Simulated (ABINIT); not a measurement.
# Zone-centre vibrations of RbBr

RbBr in the cubic space group Fm3̄m, a = 6.668 Å. Zone-centre modes computed with LDA in ABINIT (a plane-wave cutoff of 490 eV and 4 × 4 × 4 k-points), at the computed lattice constants. Each line is drawn with a width of 4 cm⁻¹, chosen for the plot; the lines are those of transverse modes, and the longitudinal ones of polar modes lie higher.

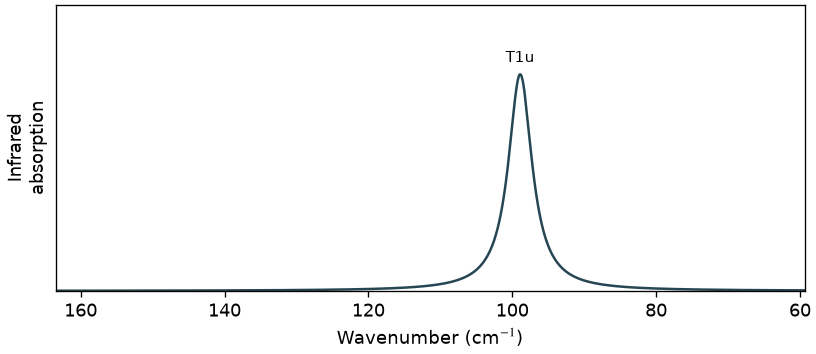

With two atoms in the primitive cell there are 3 optical modes. The two transverse ones lie at 98.9 cm⁻¹; the longitudinal one is lifted by its electric field. The vibrations raise the dielectric constant from 2.73 (electrons alone) to 4.87. By the Lyddane–Sachs–Teller relation the longitudinal partner of the single infrared mode then lies at 132 cm⁻¹.

Wall times in the study that this comes from, which may hold more runs than are used here (ABINIT, LDA, RbBr, 2 atoms, k-mesh 4×4×4, cutoff 18 Ha), on shared hosts:

| run | hardware | wall time |
| --- | --- | --- |
| single point | 4 MPI ranks of Arm Neoverse V1 | 4.1 s |
| zone-centre linear response | 4 MPI ranks of Arm Neoverse V1 | 67 s |
| zone-centre analysis | 1 thread of Arm Neoverse V1 | 0.5 s |

Each time is that of one step. Some steps read the files of earlier runs, which need not all be listed here.
